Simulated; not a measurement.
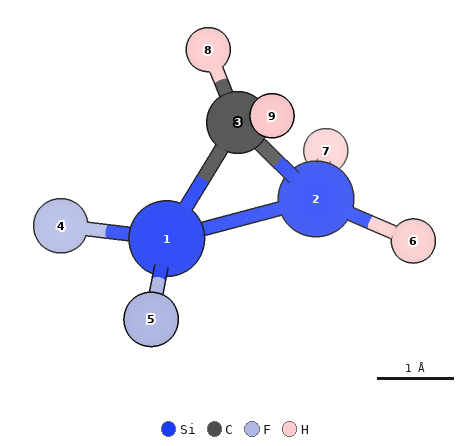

*The structure as given in the input (ball-and-stick view, seen at a tilt; atoms are numbered from 1 in the order of the input).*

Bond lengths as drawn: C–H 1.09 Å, C–Si 1.84 to 1.95 Å, F–Si 1.59 Å, H–Si 1.48 Å and Si–Si 2.23 Å.

## Run report: CH₄F₂Si₂, geometry relaxation

CH₄F₂Si₂, computed with RKS PBE0-D4/def2-TZVP.

Figures and captions count atoms from 1; the log counts them from 0 in places.

What the program printed
```
Functional definition: PBE0
  name "PBE0"
  cite "Adamo & Barone, J. Chem. Phys. 110, 6158 (1999) doi:10.1063/1.478522"
  cite "Perdew, Burke & Ernzerhof, Phys. Rev. Lett. 77, 3865 (1996) doi:10.1103/PhysRevLett.77.3865"
  parent pbe
  parameter a = 0.25
  parameter kappa = 0.804
  parameter beta = 0.06672455060314922
  exchange = (1 - a)*pbe_x(kappa = kappa, mu = beta*pi^2/3) + a*exact_x
  correlation = pbe_c(beta = beta)
1204 factors; their error is unknown
mean field evaluation 1: about -22275.7939 eV, gradient 6.4e1 eV
mean field evaluation 2: about -22268.9861 eV, gradient 8.2e1 eV
mean field evaluation 4: about -22283.7585 eV, gradient 2.4e0 eV
mean field evaluation 8: about -22283.7770 eV, gradient 4.4e-2 eV
mean field evaluation 16: about -22283.8603 eV, gradient 2.6e-5 eV
mean field -22283.86025141 eV, -818.9167596962 hartree, gradient 2.6e-5 eV, S^2 0.000000; 0 other end points of the search recorded, 0 dependent functions left out
the calculation of the forces begins
reference -22283.86028255 eV, -818.9167608406 hartree; 28, 28 occupied and 163, 163 virtual orbitals, 1204 factors
relax step   1: F+E_penalty+E_count = -22284.03494653 eV  Δ(F+E_penalty+E_count) = +0.000e0 eV  max|allowed force component| = 2.628e-2 eV/Å  Δτ_max = 0.0000 Å  (27 SCF iters, accepted)
these checks for a lower state are left out or cut short: starts, cluster_reference, orbital_swaps, neighbouring_geometries, increment
1204 factors; their error is unknown
mean field -22283.86030672 eV, -818.9167617289 hartree, gradient 1.2e-5 eV, S^2 0.000000; 0 other end points of the search recorded, 0 dependent functions left out
the calculation of the forces begins
reference -22283.86033785 eV, -818.9167628730 hartree; 28, 28 occupied and 163, 163 virtual orbitals, 1204 factors
relax step   2: F+E_penalty+E_count = -22284.03499645 eV  Δ(F+E_penalty+E_count) = -4.992e-5 eV  max|allowed force component| = 1.400e-2 eV/Å  Δτ_max = 0.0019 Å  (33 SCF iters, accepted)
these checks for a lower state are left out or cut short: starts, cluster_reference, orbital_swaps, neighbouring_geometries, increment
1204 factors; their error is unknown
mean field -22283.86031725 eV, -818.9167621160 hartree, gradient 6.7e-5 eV, S^2 0.000000; 0 other end points of the search recorded, 0 dependent functions left out
the calculation of the forces begins
reference -22283.86034839 eV, -818.9167632602 hartree; 28, 28 occupied and 163, 163 virtual orbitals, 1204 factors
relax step   3: F+E_penalty+E_count = -22284.03500990 eV  Δ(F+E_penalty+E_count) = -1.345e-5 eV  max|allowed force component| = 5.136e-3 eV/Å  Δτ_max = 0.0006 Å  (20 SCF iters, accepted)
these checks for a lower state are left out or cut short: starts, cluster_reference, orbital_swaps, neighbouring_geometries, increment
1204 factors; their error is unknown
mean field evaluation 32: about -22283.8603 eV, gradient 5.5e-5 eV
mean field -22283.86031747 eV, -818.9167621240 hartree, gradient 5.5e-5 eV, S^2 0.000000; 0 other end points of the search recorded, 0 dependent functions left out
the calculation of the forces begins
reference -22283.86034861 eV, -818.9167632684 hartree; 28, 28 occupied and 163, 163 virtual orbitals, 1204 factors
relax step   4: F+E_penalty+E_count = -22284.03501263 eV  Δ(F+E_penalty+E_count) = -2.731e-6 eV  max|allowed force component| = 1.374e-3 eV/Å  Δτ_max = 0.0005 Å  (20 SCF iters, accepted)
```

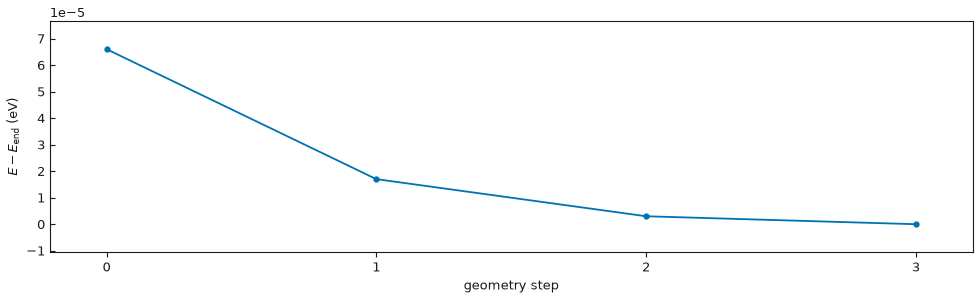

*Progress of the relaxation, step by step (the first geometry is step 0 here and step 1 in the log).*

The atoms keep their places after the best rigid fit (all moves are under 0.005 Å). The energy falls by next to nothing (0.0 eV) in 3 geometry steps. Largest force component: 0.026 eV/Å at the start, 0.0014 eV/Å at the end.

```
1204 factors; their error is unknown
mean field -22283.86031747 eV, -818.9167621240 hartree, gradient 5.5e-5 eV, S^2 0.000000; 1 other end points of the search recorded, 0 dependent functions left out
the calculation of the forces begins
reference -22283.86034861 eV, -818.9167632684 hartree; 28, 28 occupied and 163, 163 virtual orbitals, 1204 factors
Total energy: -22284.03504377 eV, -818.9231831971 hartree
Atom 0 at     0.392484    -1.627872    -0.879804 Å, force    -0.000863    -0.001374    -0.000807 eV/Å
Atom 1 at     1.012630     0.417410    -0.253059 Å, force     0.000973     0.001206    -0.000074 eV/Å
Atom 2 at    -0.685089    -0.488285     0.081312 Å, force     0.000694    -0.000180     0.000465 eV/Å
Atom 3 at    -0.071693    -2.015609    -2.346113 Å, force     0.000406     0.000136     0.000599 eV/Å
Atom 4 at     0.862856    -2.966582    -0.170979 Å, force     0.000038     0.000606    -0.000190 eV/Å
Atom 5 at     1.842320     0.675518     0.947877 Å, force    -0.000316    -0.000309    -0.000123 eV/Å
Atom 6 at     0.939133     1.592139    -1.154098 Å, force    -0.000284    -0.000298     0.000202 eV/Å
Atom 7 at    -1.555841    -0.050073    -0.406156 Å, force    -0.000279     0.000187    -0.000345 eV/Å
Atom 8 at    -0.895616    -0.719705     1.125380 Å, force    -0.000369     0.000026     0.000272 eV/Å
Dipole moment:    -0.074629     0.355984     0.187854 e Å
```

Trajectory as extended XYZ (Å, eV, eV/Å), 4 frames, from step=1 to step=4
```
9
Properties=species:S:1:pos:R:3:forces:R:3 step=1 energy=-22284.03495
Si    0.3941   -1.6275   -0.8803   -0.0263   0.0113   0.0151
Si    1.0125    0.4185   -0.2525   -0.0023  -0.0079  -0.0020
C    -0.6842   -0.4869    0.0815    0.0049  -0.0253  -0.0121
F    -0.0729   -2.0158   -2.3456    0.0062   0.0018  -0.0018
F     0.8613   -2.9670   -0.1707    0.0062   0.0022  -0.0014
H     1.8420    0.6755    0.9485    0.0044   0.0036   0.0014
H     0.9387    1.5921   -1.1545    0.0030   0.0048  -0.0010
H    -1.5556   -0.0509   -0.4072    0.0052   0.0014   0.0080
H    -0.8947   -0.7210    1.1252   -0.0013   0.0081  -0.0062
9
Properties=species:S:1:pos:R:3:forces:R:3 step=2 energy=-22284.03500
Si    0.3926   -1.6280   -0.8799   -0.0026   0.0110   0.0052
Si    1.0117    0.4176   -0.2525    0.0097  -0.0020  -0.0053
C    -0.6853   -0.4876    0.0817    0.0016  -0.0140  -0.0056
F    -0.0713   -2.0156   -2.3464   -0.0010  -0.0001   0.0026
F     0.8632   -2.9668   -0.1712   -0.0024   0.0013  -0.0003
H     1.8425    0.6753    0.9476   -0.0008   0.0007   0.0021
H     0.9395    1.5917   -1.1544   -0.0017   0.0018   0.0001
H    -1.5561   -0.0499   -0.4062   -0.0001  -0.0004   0.0031
H    -0.8955   -0.7197    1.1257   -0.0027   0.0018  -0.0019
9
Properties=species:S:1:pos:R:3:forces:R:3 step=3 energy=-22284.03501
Si    0.3926   -1.6279   -0.8798   -0.0021   0.0018   0.0010
Si    1.0122    0.4175   -0.2528    0.0048   0.0011  -0.0018
C    -0.6852   -0.4881    0.0814    0.0016  -0.0051  -0.0019
F    -0.0716   -2.0155   -2.3462    0.0002   0.0001   0.0013
F     0.8629   -2.9666   -0.1710   -0.0006   0.0010  -0.0003
H     1.8425    0.6756    0.9477   -0.0009  -0.0003   0.0008
H     0.9395    1.5920   -1.1542   -0.0013   0.0001   0.0001
H    -1.5560   -0.0502   -0.4062   -0.0004   0.0004   0.0009
H    -0.8956   -0.7199    1.1255   -0.0013   0.0009  -0.0001
9
Properties=species:S:1:pos:R:3:forces:R:3 step=4 energy=-22284.03501
Si    0.3925   -1.6279   -0.8798   -0.0009  -0.0014  -0.0008
Si    1.0126    0.4174   -0.2531    0.0010   0.0012  -0.0001
C    -0.6851   -0.4883    0.0813    0.0007  -0.0002   0.0005
F    -0.0717   -2.0156   -2.3461    0.0004   0.0001   0.0006
F     0.8629   -2.9666   -0.1710    0.0000   0.0006  -0.0002
H     1.8423    0.6755    0.9479   -0.0003  -0.0003  -0.0001
H     0.9391    1.5921   -1.1541   -0.0003  -0.0003   0.0002
H    -1.5558   -0.0501   -0.4062   -0.0003   0.0002  -0.0003
H    -0.8956   -0.7197    1.1254   -0.0004   0.0000   0.0003
```

This output came from the following input.

Input
```yaml
crystal:
  periodic: [false, false, false]
  atoms:
    - {symbol: Si, position_ang: [0.394133, -1.627546, -0.880288]}
    - {symbol: Si, position_ang: [1.012483, 0.418480, -0.252536]}
    - {symbol: C, position_ang: [-0.684191, -0.486855, 0.081526]}
    - {symbol: F, position_ang: [-0.072920, -2.015798, -2.345594]}
    - {symbol: F, position_ang: [0.861297, -2.967019, -0.170690]}
    - {symbol: H, position_ang: [1.841964, 0.675495, 0.948461]}
    - {symbol: H, position_ang: [0.938731, 1.592128, -1.154527]}
    - {symbol: H, position_ang: [-1.555624, -0.050899, -0.407201]}
    - {symbol: H, position_ang: [-0.894687, -0.721046, 1.125208]}
basis:
  gaussian: {orbitals: def2-TZVP}
hamiltonian: {xc: pbe0, dispersion: d4}
relax: {f_tol: 0.005, max_steps: 200}
```

Launch command:
```bash
dft run in.yaml --threads 8 --pin off --events-out ev --progress --plain --max-ram 19148MiB
```

Key numbers

```json
{"quantity": "outcome", "value": "converged"}
{"quantity": "total energy", "value": "−22284.0350 eV"}
{"quantity": "mean-field energy", "value": "−22283.8603 eV"}
{"quantity": "dispersion energy", "value": "−0.1747 eV"}
{"quantity": "SCF solution under orbital rotations", "value": "stable"}
{"quantity": "largest force (length of the vector) at the end", "value": "0.002 eV/Å"}
{"quantity": "dipole moment", "value": "1.97 D"}
{"quantity": "hardware", "value": "8 threads of AMD EPYC, 31 GiB of memory available, shared host"}
{"quantity": "wall time", "value": "3 s (CPU time 19 s)"}
{"quantity": "peak memory", "value": "0.54 GiB"}
```
